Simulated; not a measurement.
# Ba₂Ti₆O₁₃: single-point calculation

- system: Ba₂Ti₆O₁₃ (C2/m, 21 atoms in the cell)
- method: DFT PBEsol, scalar-relativistic, plane waves, PAW, no spin polarisation

The structure derives from a Materials Project entry. It belongs to a series of runs on one base structure; here: the database's cell and atoms. Figures and captions count atoms from 1; the log counts them from 0 in places.

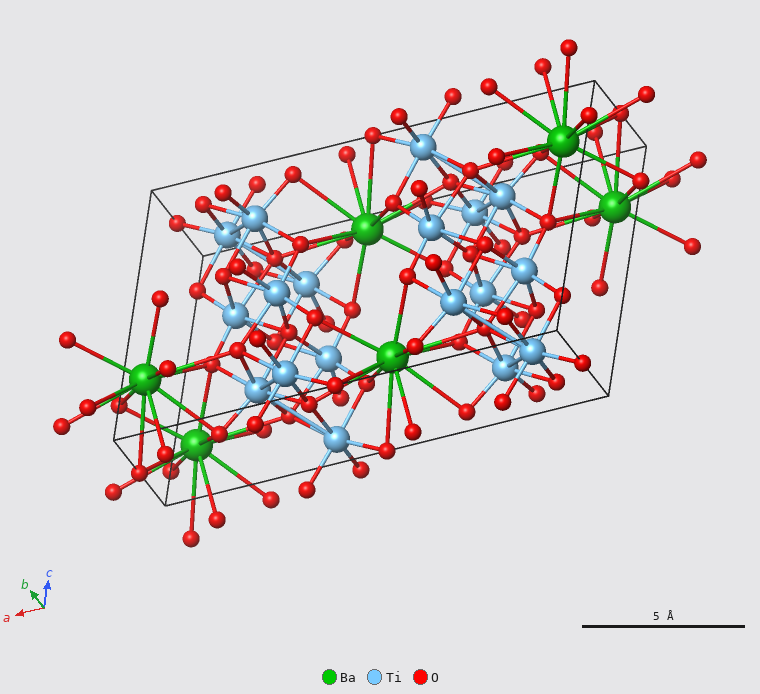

**Figure 1.** The input geometry (ball-and-stick view of the cell 2 times as large as that of the calculation, set on its symmetry axes, seen at an oblique angle; bonded neighbours outside the cell are drawn too). An atom can appear more than once, as a periodic image.

### Input file
```yaml
crystal:
  lattice:
    - [7.5197558518, -1.98181239, 0.0]
    - [7.5197558518, 1.98181239, 0.0]
    - [-1.284827289, 0.0, 9.015322543]
  atoms:
    - { symbol: Ba, position: [0.94781518, 0.94781518, 0.22079293] }
    - { symbol: Ba, position: [0.05218482, 0.05218482, 0.77920707] }
    - { symbol: Ti, position: [0.3305952, 0.3305952, 0.55628894] }
    - { symbol: Ti, position: [0.6694048, 0.6694048, 0.44371106] }
    - { symbol: Ti, position: [0.74783395, 0.74783395, 0.77660073] }
    - { symbol: Ti, position: [0.25216605, 0.25216605, 0.22339927] }
    - { symbol: Ti, position: [0.37849791, 0.37849791, 0.89992681] }
    - { symbol: Ti, position: [0.62150209, 0.62150209, 0.10007319] }
    - { symbol: O, position: [0.5, 0.5, 0.0] }
    - { symbol: O, position: [0.57148603, 0.57148603, 0.30204083] }
    - { symbol: O, position: [0.42851397, 0.42851397, 0.69795917] }
    - { symbol: O, position: [0.63113819, 0.63113819, 0.6221052] }
    - { symbol: O, position: [0.36886181, 0.36886181, 0.3778948] }
    - { symbol: O, position: [0.67358943, 0.67358943, 0.92042886] }
    - { symbol: O, position: [0.32641057, 0.32641057, 0.07957114] }
    - { symbol: O, position: [0.80082294, 0.80082294, 0.56927678] }
    - { symbol: O, position: [0.12648046, 0.12648046, 0.11108848] }
    - { symbol: O, position: [0.87351954, 0.87351954, 0.88891152] }
    - { symbol: O, position: [0.74096621, 0.74096621, 0.24649205] }
    - { symbol: O, position: [0.25903379, 0.25903379, 0.75350795] }
    - { symbol: O, position: [0.19917706, 0.19917706, 0.43072322] }
basis:
  ecutwfc: 420
kpoints:
  mp_grid: { grid: [10, 10, 4] }
hamiltonian:
  xc: pbesol
scf:
  occupations: { method: gaussian, width: 0.1 }
output:
  forces: true
  stress: true
  eigenvalues: true
  populations: true
```

Hardware: 4 threads of Intel Xeon @ 2.50GHz (Skylake/Cascade Lake), 189 GiB of memory available, shared host.

Run as:
```bash
dft run input.yaml --threads 4 --pin off --max-ram 10240MiB --backend cpu --events-out ev --progress --plain --runs-dir out
```

### Log
```
Engine: dft, x86_64-unknown-linux-gnu
Pseudopotentials: kind: paw
Pseudopotential: Ba, paw, valence charge 10, recommended cutoff 420 eV (normal), Ba.paw
Pseudopotential: Ti, paw, valence charge 12, recommended cutoff 420 eV (normal), Ti.paw
Pseudopotential: O, paw, valence charge 6, recommended cutoff 420 eV (normal), O.paw
Functional definition: PBEsol
  exchange = pbesol_x
  correlation = pbesol_c
Crystal: 21 atoms, lattice volume = 268.706 Å³
Basis set: ecut = 420 eV, 5243 PW (Γ), exchange–correlation on 108×108×128 points (8 copies of the dense FFT grid, shifted against one another)
Bands: 106, of which v1, the nominal top of the filled ones, is band 85 counted from 1 (84 counted from 0)
Symmetry: 4 space group operations
Space group: C2/m (ITA 12), of the structure as read, at distance tolerance 6.5e-5 Å
k-points: 117 of 400
Non-local potential: Ba, projectors of the file, l = 0: 3, l = 1: 2, l = 2: 2, l = 3: 2
Non-local potential: Ti, projectors of the file, l = 0: 3, l = 1: 2, l = 2: 3, l = 3: 1
Non-local potential: O, projectors of the file, l = 0: 2, l = 1: 2, l = 2: 1
PAW form: soft (Blöchl's): semilocal exchange-correlation on the pseudo side does not see the compensation charge
PAW frozen core: Ba, regenerated for the run's functional, and the local potential with it (the file was generated under x = pbe(κ = 0.804, μ = 0.2195149727645171), c = pbe(β = 0.06672455060314922))
PAW frozen core: Ti, regenerated for the run's functional, and the local potential with it (the file was generated under x = pbe(κ = 0.804, μ = 0.2195149727645171), c = pbe(β = 0.06672455060314922))
PAW frozen core: O, regenerated for the run's functional, and the local potential with it (the file was generated under x = pbe(κ = 0.804, μ = 0.2195149727645171), c = pbe(β = 0.06672455060314922))
PAW one-centre angular grid: Ba, 194 points (default); XC on 64 Gauss nodes
PAW one-centre angular grid: Ti, 590 points (default); XC on 64 Gauss nodes
PAW one-centre angular grid: O, 110 points (default); XC on 64 Gauss nodes
Initial density: superposition of atomic densities (neutral atoms: chi_scale 0, normalization atom), corrected by the library's trained network
Initial wavefunctions: pseudopotential atomic-orbital guess
Functional: x = pbesol(κ = 0.804, μ = 0.12345679012345678), c = pbesol(β = 0.046)
SCF iter   1: F=—  HF=-33893.223764 eV  |F-HF|=—  |Δ(HF+E_count)|=         —  Δρ=2.10e-2  dr2=1.45e0  ethr=1.77e-3  ⟨swp⟩=6.4  Hψ=51745  notcnv=0
preconditioner: auto → LDOS  [metal: Δε(μ)=0.001 eV  Ē_g=10.273 eV  σ=0.100 eV  W_gap=0.00  n_scr=68 (ndim 8)  ℏωp=24.6 eV  f_vac=0.066  D(μ)=6.59/eV (n_scr^D=44)  β→1.0]
SCF iter   2: F=—  HF=-33893.304985 eV  |F-HF|=—  |Δ(HF+E_count)|=   8.12e-2  Δρ=2.74e-2  dr2=1.66e0  ethr=8.55e-4  ⟨swp⟩=2.4  Hψ=22387  notcnv=0  defer=1487
SCF iter   3: F=—  HF=-33892.951328 eV  |F-HF|=—  |Δ(HF+E_count)|=   3.54e-1  Δρ=5.73e-3  dr2=7.64e-2  ethr=8.55e-4  ⟨swp⟩=2.1  Hψ=19694  notcnv=0  defer=1440
SCF iter   4: F=—  HF=-33892.939648 eV  |F-HF|=—  |Δ(HF+E_count)|=   1.17e-2  Δρ=3.24e-3  dr2=3.57e-2  ethr=4.49e-5  ⟨swp⟩=2.0  Hψ=18502  notcnv=0  defer=1436
SCF iter   5: F=—  HF=-33892.934054 eV  |F-HF|=—  |Δ(HF+E_count)|=   5.59e-3  Δρ=1.11e-3  dr2=3.23e-3  ethr=2.10e-5  ⟨swp⟩=2.0  Hψ=17141  notcnv=0  defer=1425
SCF iter   6: F=—  HF=-33892.933632 eV  |F-HF|=—  |Δ(HF+E_count)|=   4.22e-4  Δρ=4.20e-4  dr2=5.17e-4  ethr=1.90e-6  ⟨swp⟩=2.0  Hψ=21936  notcnv=0  defer=1363
SCF iter   7: F=—  HF=-33892.933594 eV  |F-HF|=—  |Δ(HF+E_count)|=   3.78e-5  Δρ=1.69e-4  dr2=1.04e-4  ethr=3.04e-7  ⟨swp⟩=2.0  Hψ=16358  notcnv=0  defer=1363
SCF iter   8: F=—  HF=-33892.933597 eV  |F-HF|=—  |Δ(HF+E_count)|=   2.91e-6  Δρ=9.19e-5  dr2=4.00e-5  ethr=6.14e-8  ⟨swp⟩=2.0  Hψ=14094  notcnv=0  defer=1363
SCF iter   9: F=—  HF=-33892.933747 eV  |F-HF|=—  |Δ(HF+E_count)|=   1.50e-4  Δρ=4.75e-5  dr2=9.55e-6  ethr=2.35e-8  ⟨swp⟩=2.1  Hψ=14468  notcnv=0  defer=1364
SCF iter  10: F=—  HF=-33892.933746 eV  |F-HF|=—  |Δ(HF+E_count)|=   9.33e-7  Δρ=2.14e-5  dr2=1.88e-6  ethr=5.61e-9  ⟨swp⟩=2.0  Hψ=16693  notcnv=0  defer=1364
SCF iter  11: F=—  HF=-33892.933746 eV  |F-HF|=—  |Δ(HF+E_count)|=   1.20e-7  Δρ=8.41e-6  dr2=2.02e-7  ethr=1.10e-9  ⟨swp⟩=2.0  Hψ=18652  notcnv=0  defer=1364
SCF iter  12: F=-33892.933746 eV  HF=-33892.933746 eV  |F-HF|=2.10e-8  |Δ(HF+E_count)|=   9.33e-9  Δρ=3.62e-6  dr2=3.48e-8  ethr=5.88e-11  ⟨swp⟩=11.6  Hψ=60336  notcnv=0
SCF 1 converged in 12 iterations: F = -33892.933746 eV  dr2 = 3.48e-8
  greatest PAW one-centre occupation: 0.999 electrons in one spin orbital (limit 2), on the Ti atom at site 3 (counted from 0), in its partial waves of l = 0
```

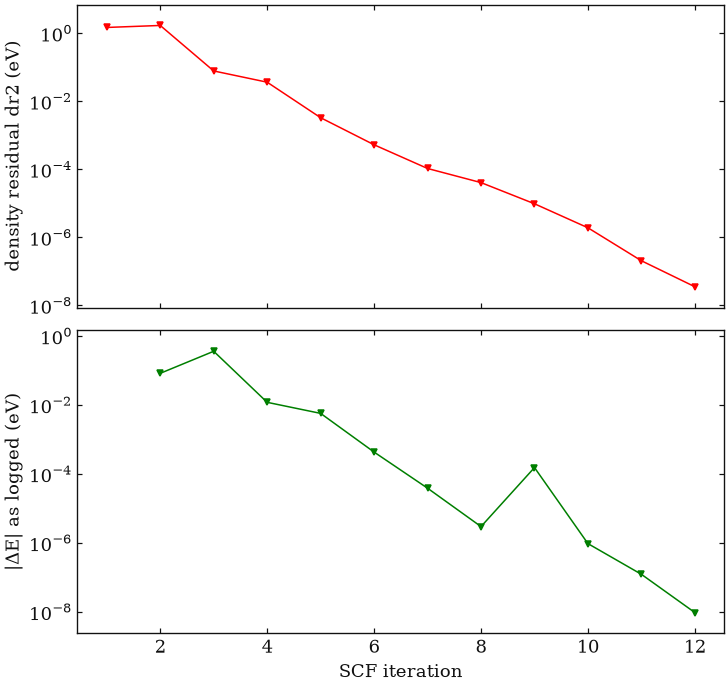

**Figure 2.** Convergence of the self-consistent field: density residual dr2 and size of the energy change against the SCF iteration. The residual falls almost steadily, with no more than small rises.

```
SCF converged after 12 iterations
Free energy (F): -33892.933746 eV
Harris-Foulkes:  -33892.933746 eV  (|F-HF|=2.10e-8)
Internal energy: -33892.896313 eV  (E = F + TS)
E sigma→0 (E₀):  -33892.915029 eV
Entropy (-TS):   -0.037433 eV (-1.783 meV/atom)
Fermi energy:    11.172841 eV
--- Per-component energies (eV) ---
  E_band       = -1226.216018
  E_kinetic    = 4247.094678
  E_local      = -13556.990337  (includes V_loc(G=0)·N_el)
  E_nonlocal   = 775.086576
  E_hartree    = 5538.947801
  E_xc         = -1870.503666
  E_vxc        = -2228.283979  (∫ρ·V_xc dr)
  E_paw        = -18383.674291  (= ΣΔE_a)
  E_vpaw       = -1541.057842  (= ΣTr[D̂ρ^β])
  E_aug_tail   = 0.032337  (compensation charges beyond the density's cutoff)
  E_ewald      = -10644.487326
  E_core_change = 1.597915  (= ΣΔE_core)
  E_smearing   = -0.037433  (= −TS)
  E_closure    = -0.000000  (closes the sum)
  Σ components = -33892.933746   (vs F -33892.933746, Δ=0.00e0)
--- Forces (eV/Å), atoms counted from 1 ---
  atom   1  Ba     0.03626410    -0.00000000    -0.11096305
  atom   2  Ba    -0.03626410     0.00000000     0.11096305
  atom   3  Ti     0.04215344    -0.00000000     0.02240397
  atom   4  Ti    -0.04215344     0.00000000    -0.02240397
  atom   5  Ti     0.07414190     0.00000000     0.06307463
  atom   6  Ti    -0.07414190    -0.00000000    -0.06307463
  atom   7  Ti    -0.10486326     0.00000000    -0.02862189
  atom   8  Ti     0.10486326    -0.00000000     0.02862189
  atom   9  O     -0.00000000    -0.00000000     0.00000000
  atom  10  O      0.04977111    -0.00000000     0.02450342
  atom  11  O     -0.04977111     0.00000000    -0.02450342
  atom  12  O      0.10804374    -0.00000000     0.01205526
  atom  13  O     -0.10804374     0.00000000    -0.01205526
  atom  14  O      0.05442811    -0.00000000    -0.17591669
  atom  15  O     -0.05442811     0.00000000     0.17591669
  atom  16  O      0.01811966    -0.00000000    -0.01042764
  atom  17  O     -0.05816968     0.00000000     0.07639645
  atom  18  O      0.05816968    -0.00000000    -0.07639645
  atom  19  O      0.10393518    -0.00000000    -0.08197413
  atom  20  O     -0.10393518     0.00000000     0.08197413
  atom  21  O     -0.01811966     0.00000000     0.01042764
  max |Σ_I F_I| component: 2.78e-17 eV/Å
--- Stress (GPa, compression-positive) ---
       -3.633750      -0.000000      -0.111010
       -0.000000      -4.189251       0.000000
       -0.111010       0.000000      -3.424752
  P = ⅓ Tr σ = -3.7493 GPa (-37.493 kbar)
--- Band table (eV; the first three rows and the last of 117) ---
  k-point 0: bands = ["-47.4447", "-47.4279", "-47.0693", "-47.0691", "-46.9640", "-46.9638", "-23.9772", "-23.9727", "-23.9162", "-23.8257", "-23.8242", "-23.7647", "-23.6638", "-23.6445", "-23.5197", "-23.4938", "-23.4637", "-23.4523", "-23.4514", "-23.4364", "-23.3041", "-23.2761", "-23.2587", "-23.2549", "-16.6418", "-16.6258", "-9.2140", "-8.8161", "-8.4999", "-8.3742", "-8.3572", "-8.2352", "-7.8950", "-7.7217", "-7.6915", "-7.5944", "-7.5491", "-7.4604", "-7.4378", "-1.8112", "-1.7561", "-1.6581", "-1.6537", "-1.6085", "-1.5789", "4.1776", "4.3167", "4.3384", "4.5392", "4.5681", "4.8163", "4.8376", "4.8643", "5.0523", "5.1130", "5.2226", "5.2735", "5.4718", "5.5213", "5.6344", "5.9304", "6.0613", "6.2011", "6.2182", "6.2303", "6.2411", "6.3508", "6.4068", "6.4401", "6.5457", "6.6421", "6.6484", "6.8286", "7.0126", "7.0416", "7.0524", "7.0740", "7.1258", "7.1357", "7.4092", "7.5179", "7.7552", "7.7830", "7.8720", "10.5209", "11.0707", "11.1463", "11.3538", "11.7362", "11.7866", "11.7987", "11.8922", "12.1830", "12.2844", "12.3526", "12.3639", "12.3676", "12.4831", "12.6603", "12.8970", "12.9191", "13.0063", "13.1364", "13.4077", "13.4646", "13.6673"]
  k-point 1: bands = ["-47.4447", "-47.4279", "-47.0697", "-47.0687", "-46.9640", "-46.9638", "-23.9775", "-23.9744", "-23.9154", "-23.8255", "-23.8242", "-23.7647", "-23.6606", "-23.6448", "-23.5173", "-23.4958", "-23.4613", "-23.4531", "-23.4506", "-23.4412", "-23.3015", "-23.2784", "-23.2586", "-23.2550", "-16.6410", "-16.6266", "-9.1870", "-8.8727", "-8.4747", "-8.3704", "-8.3590", "-8.2293", "-7.8760", "-7.7401", "-7.7058", "-7.6150", "-7.5254", "-7.4820", "-7.4088", "-1.8275", "-1.7373", "-1.6578", "-1.6559", "-1.6073", "-1.5802", "4.1895", "4.2839", "4.3153", "4.4305", "4.5680", "4.8095", "4.8371", "4.9780", "5.0551", "5.0762", "5.1760", "5.3739", "5.5122", "5.5150", "5.7476", "5.9537", "6.0175", "6.0946", "6.2122", "6.2370", "6.2583", "6.3785", "6.4880", "6.5129", "6.5242", "6.6268", "6.7252", "6.8545", "6.8700", "6.9565", "6.9940", "7.0404", "7.1814", "7.2965", "7.3925", "7.4573", "7.6251", "7.7639", "7.9011", "10.5274", "11.0534", "11.1911", "11.3588", "11.6904", "11.7170", "11.8210", "12.0315", "12.1672", "12.2020", "12.2723", "12.3784", "12.4314", "12.5749", "12.6205", "12.8664", "12.8941", "13.0060", "13.2108", "13.4004", "13.4825", "13.5919"]
  k-point 2: bands = ["-47.4447", "-47.4279", "-47.0699", "-47.0685", "-46.9640", "-46.9638", "-23.9775", "-23.9765", "-23.9147", "-23.8253", "-23.8241", "-23.7647", "-23.6569", "-23.6456", "-23.5116", "-23.5020", "-23.4539", "-23.4535", "-23.4502", "-23.4502", "-23.2982", "-23.2815", "-23.2585", "-23.2551", "-16.6401", "-16.6274", "-9.1502", "-8.9339", "-8.4546", "-8.3660", "-8.3614", "-8.2233", "-7.8329", "-7.7942", "-7.7214", "-7.5925", "-7.5413", "-7.4841", "-7.3897", "-1.8389", "-1.7228", "-1.6596", "-1.6566", "-1.6058", "-1.5817", "4.2103", "4.2397", "4.3142", "4.3498", "4.5482", "4.8226", "4.8366", "4.9673", "5.0136", "5.1583", "5.2127", "5.4237", "5.5235", "5.5709", "5.7549", "5.8448", "6.0556", "6.2152", "6.2303", "6.2484", "6.2930", "6.3940", "6.4445", "6.5564", "6.5575", "6.5752", "6.5820", "6.8840", "6.9129", "6.9304", "7.0346", "7.0951", "7.2460", "7.3032", "7.3080", "7.3188", "7.5806", "7.6761", "7.9595", "10.5346", "11.0344", "11.2513", "11.3493", "11.6573", "11.7215", "11.8313", "11.9697", "12.2229", "12.2565", "12.2645", "12.3632", "12.4041", "12.5027", "12.7009", "12.8544", "12.8844", "13.0028", "13.2583", "13.4107", "13.4890", "13.5276"]
  k-point 116: bands = ["-47.4447", "-47.4279", "-47.0698", "-47.0686", "-46.9646", "-46.9632", "-23.9777", "-23.9763", "-23.9148", "-23.8255", "-23.8242", "-23.7647", "-23.6557", "-23.6465", "-23.5107", "-23.4980", "-23.4583", "-23.4540", "-23.4497", "-23.4497", "-23.3074", "-23.2731", "-23.2570", "-23.2565", "-16.6391", "-16.6272", "-9.1935", "-8.9183", "-8.5060", "-8.3630", "-8.3415", "-8.2153", "-7.7933", "-7.7577", "-7.7340", "-7.5849", "-7.4959", "-7.4775", "-7.4491", "-1.8359", "-1.7270", "-1.6873", "-1.6672", "-1.6059", "-1.5807", "4.1115", "4.2294", "4.2500", "4.3165", "4.6757", "4.8289", "4.8336", "4.8705", "5.0295", "5.1618", "5.3874", "5.4406", "5.4894", "5.6741", "5.8155", "5.8275", "5.9534", "6.0054", "6.2747", "6.3304", "6.3519", "6.4304", "6.4936", "6.5805", "6.6019", "6.7122", "6.7901", "6.8487", "6.8571", "6.9028", "6.9948", "7.1257", "7.1596", "7.1849", "7.4075", "7.4751", "7.5061", "7.5989", "7.7427", "10.5720", "11.0651", "11.1477", "11.1851", "11.4544", "11.5319", "11.9296", "12.0120", "12.2578", "12.3178", "12.3485", "12.3507", "12.6080", "12.6175", "12.6345", "12.6556", "12.8921", "13.0237", "13.1329", "13.3395", "13.4771", "13.6745"]
--- Löwdin populations: 21 sites ---
  site symbol       q [e]
     0     Ba      8.2211
     1     Ba      8.2211
     2     Ti     10.7584
     3     Ti     10.7584
     4     Ti     10.8445
     5     Ti     10.8445
     6     Ti     10.8774
     7     Ti     10.8774
     8      O      6.7877
     9      O      6.7847
    10      O      6.7847
    11      O      6.7497
    12      O      6.7497
    13      O      6.7021
    14      O      6.7021
    15      O      6.7350
    16      O      6.7288
    17      O      6.7288
    18      O      6.7164
    19      O      6.7164
    20      O      6.7350
  spilling = 0.005739 (of n_electrons = 170.000000)
```

### File populations.tsv
```
# site	symbol	l	j	q
# orbitals = lowdin
# n_electrons = 170.000000
# spilling = 0.005739
0	Ba	0_5S	-	1.949928
0	Ba	0_6S	-	0.314270
0	Ba	1_5P	-	5.956946
1	Ba	0_5S	-	1.949928
1	Ba	0_6S	-	0.314270
1	Ba	1_5P	-	5.956946
2	Ti	0_3S	-	1.928633
2	Ti	0_4S	-	0.451235
2	Ti	1_3P	-	5.984863
2	Ti	2_3D	-	2.393689
3	Ti	0_3S	-	1.928633
3	Ti	0_4S	-	0.451235
3	Ti	1_3P	-	5.984863
3	Ti	2_3D	-	2.393689
4	Ti	0_3S	-	1.922213
4	Ti	0_4S	-	0.463256
4	Ti	1_3P	-	5.987135
4	Ti	2_3D	-	2.471919
5	Ti	0_3S	-	1.922213
5	Ti	0_4S	-	0.463256
5	Ti	1_3P	-	5.987135
5	Ti	2_3D	-	2.471919
6	Ti	0_3S	-	1.918515
6	Ti	0_4S	-	0.477483
6	Ti	1_3P	-	5.987535
6	Ti	2_3D	-	2.493880
7	Ti	0_3S	-	1.918515
7	Ti	0_4S	-	0.477483
7	Ti	1_3P	-	5.987535
7	Ti	2_3D	-	2.493880
8	O	0_2S	-	1.773522
8	O	1_2P	-	5.014199
9	O	0_2S	-	1.796287
9	O	1_2P	-	4.988431
10	O	0_2S	-	1.796287
10	O	1_2P	-	4.988431
11	O	0_2S	-	1.793991
11	O	1_2P	-	4.955702
12	O	0_2S	-	1.793991
12	O	1_2P	-	4.955702
13	O	0_2S	-	1.766009
13	O	1_2P	-	4.936126
14	O	0_2S	-	1.766009
14	O	1_2P	-	4.936126
15	O	0_2S	-	1.756194
15	O	1_2P	-	4.978848
16	O	0_2S	-	1.759771
16	O	1_2P	-	4.969016
17	O	0_2S	-	1.759771
17	O	1_2P	-	4.969016
18	O	0_2S	-	1.750485
18	O	1_2P	-	4.965937
19	O	0_2S	-	1.750485
19	O	1_2P	-	4.965937
20	O	0_2S	-	1.756194
20	O	1_2P	-	4.978848
```

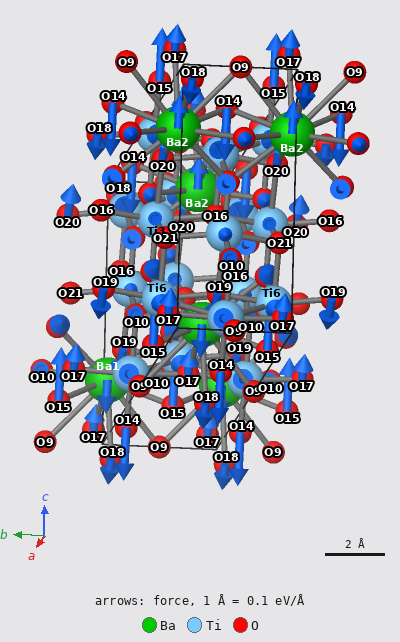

**Figure 3.** Forces on the atoms as blue arrows (ball-and-stick view of the cell 2 times as large as that of the calculation, set on its symmetry axes, seen at an oblique angle; bonded neighbours outside the cell are drawn too; atoms are numbered from 1 in the order of the input). The largest act on O14, O15 (0.18 eV/Å); O19, O20 (0.13 eV/Å); Ba1, Ba2 (0.12 eV/Å); O12, O13 (0.11 eV/Å), among others. The geometry is not a stationary point of this energy.

### Key numbers

```tsv
quantity	value
outcome	converged
space group (tolerance 0.01 Å)	C2/m (12)
electrons treated	170
free energy	−33892.9337 eV
Fermi energy	11.173 eV
gap on the k-point mesh	none (metallic)
pressure	−3.75 GPa
largest force (length of the vector)	0.184 eV/Å
wall time	2.6 min (CPU time 10 min)
peak memory	2.5 GiB
```
